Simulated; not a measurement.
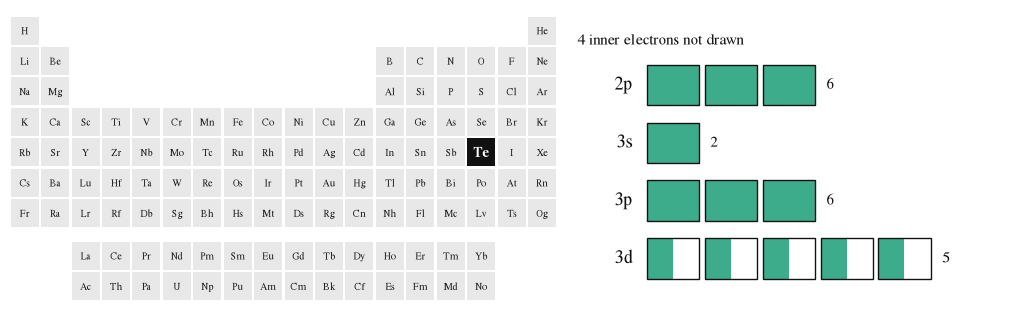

*Left, the place of tellurium in the periodic table; right, the outer shells as the input fills them: a box for each of the 2l + 1 orbitals, shaded by the share of the shell that is filled, with the electron count at the right.*

## Te²⁹⁺: atomic calculation

- system: the Te²⁹⁺ ion in the configuration [Ar] 3d5 (high spin).
- method: non-relativistic Kohn-Sham, TPSS, spin-polarised, spherical densities, point nucleus (the in-house radial solver)

## Input
```
Z 52
configuration [Ar] 3d5
relativity non-relativistic
functional tpss,tpss
spin polarised
nucleus point
```

Energies in input and log are in hartree, lengths in bohr.

Hardware: 1 CPU thread, shared host.

## The program's output
```
1s      1   1.0000       -1164.04653052
2s      1   1.0000        -212.48078939
2p      1   3.0000        -202.33487586
3s      1   1.0000         -72.67863048
3p      1   3.0000         -68.65487598
3d      1   5.0000         -61.74579319
1s      2   1.0000       -1164.04574367
2s      2   1.0000        -211.92697668
2p      2   3.0000        -201.91950804
3s      2   1.0000         -72.05299717
3p      2   3.0000         -67.97122355
3d      2   0.0000         -60.88815554
Etot -6079.1367068262425
Ekin 6078.0075264103625
Encl -13319.823798081998
Eh 1292.4055042140021
Exc -129.72593936860915
err 6.729100398374899e-07
it 10
```

## Orbitals

```
orbital  occupation  energy (eV)  ⟨r⟩ (bohr)  outer maximum (bohr)
  1s up           1     −31675.3     0.02923                0.0194
1s down           1     −31675.3     0.02923                0.0194
  2s up           1      −5781.9      0.1253                 0.107
2s down           1      −5766.8      0.1251                 0.107
  2p up           3      −5505.8      0.1068                0.0836
2p down           3      −5494.5      0.1066                0.0834
  3s up           1      −1977.7      0.3165                 0.295
3s down           1      −1960.7      0.3178                 0.295
  3p up           3      −1868.2      0.3043                 0.280
3p down           3      −1849.6      0.3059                 0.281
  3d up           5      −1680.2      0.2698                 0.224
3d down           0      −1656.9      0.2715                 0.225
```

## Slater integrals of the outer shells (hartree)

| integral | value |
| --- | --- |
| F0(3d,3d) | 3.3544 |
| F2(3d,3d) | 1.7212 |
| F4(3d,3d) | 1.1102 |
| F0(3d,3p) | 3.1036 |
| F2(3d,3p) | 1.4960 |
| G1(3d,3p) | 1.6099 |
| G3(3d,3p) | 1.0714 |
| F0(3d,3s) | 3.0275 |
| G2(3d,3s) | 1.1717 |
| F0(3d,2p) | 4.2765 |
| F2(3d,2p) | 1.2628 |
| G1(3d,2p) | 1.1593 |
| G3(3d,2p) | 0.6684 |
| F0(3p,3p) | 2.9535 |

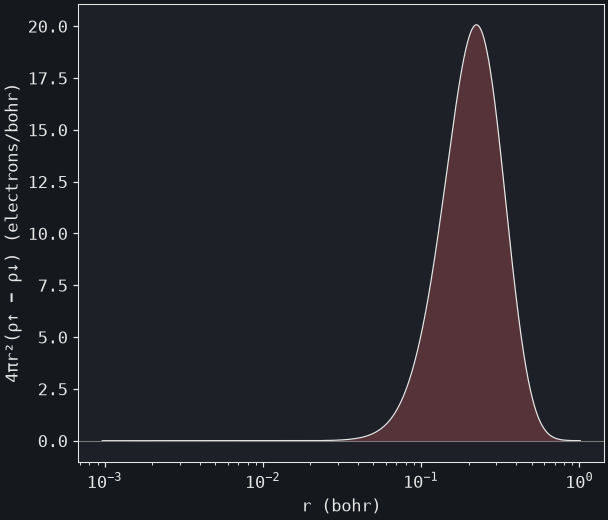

*The radial spin density.*

The curve integrates to 5 unpaired electrons, held by 3d (+5). Its largest value, 20.1 electrons/bohr, lies near r = 0.22 bohr. Regions of the opposite sign are negligible. At the nucleus the spin density is −6.05 bohr⁻³.

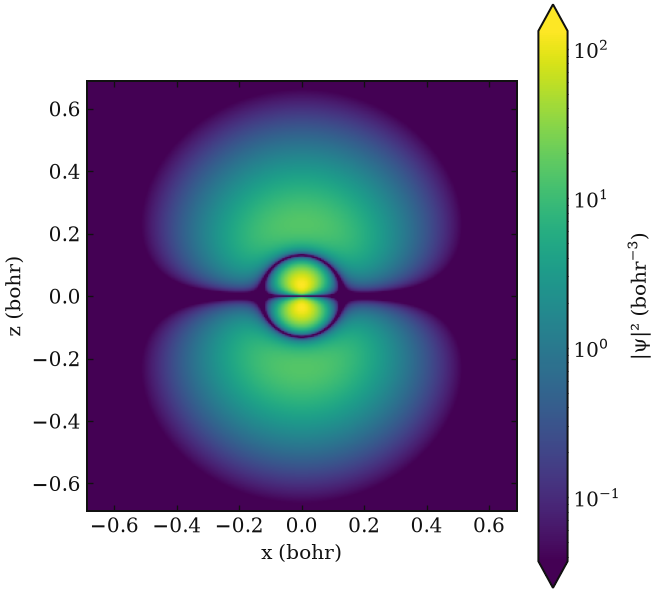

*One occupied orbital of up spin is shown. In the xz plane through the nucleus, the colour gives |ψ|² on a logarithmic scale. The radial function comes from the spherical calculation and is multiplied by a real spherical harmonic; the overall sign is chosen so that the largest lobe of P(r) is positive.*

It is 3p(z) of up spin. It has the nodal plane xy and 1 radial node, at r = 0.131 bohr. The outermost maximum of P² lies at 0.280 bohr, ⟨r⟩ = 0.304 bohr, 90 % of the charge lies within 0.451 bohr, and the eigenvalue is −1868 eV, with 3 electrons in the shell for this spin.

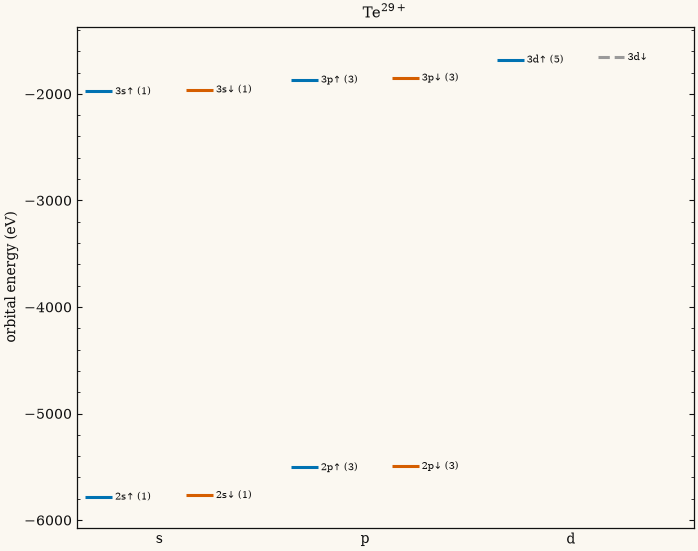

*The outer levels are drawn by angular momentum (occupations in brackets, up spins at the left of each column and down spins at the right, empty levels dashed).*

The highest occupied level is 3d up at −1680 eV. The highest 5 occupied levels, from the top down, are 3d up (−1680 eV), 3p down (−1850 eV), 3p up (−1868 eV), 3s down (−1961 eV), 3s up (−1978 eV). The lowest empty level drawn is 3d down at −1657 eV. The largest exchange splitting (down less up) among the shells drawn in both spins is that of 3d, 23.3 eV.

## Results in brief

- outcome: converged
- total energy: −6079.1367 hartree
- kinetic energy: 6078.0075 hartree
- electron–nucleus energy: −13319.8238 hartree
- Hartree energy: 1292.4055 hartree
- exchange–correlation energy: −129.725939 hartree
- radius at density 0.001 e/bohr³: 0.93 bohr
- SCF iterations: 10

## Notes

Relativity is left out, which matters for an atom this heavy.

Cost: the run behind this took 0.12 s of wall time on one thread (processor not recorded).
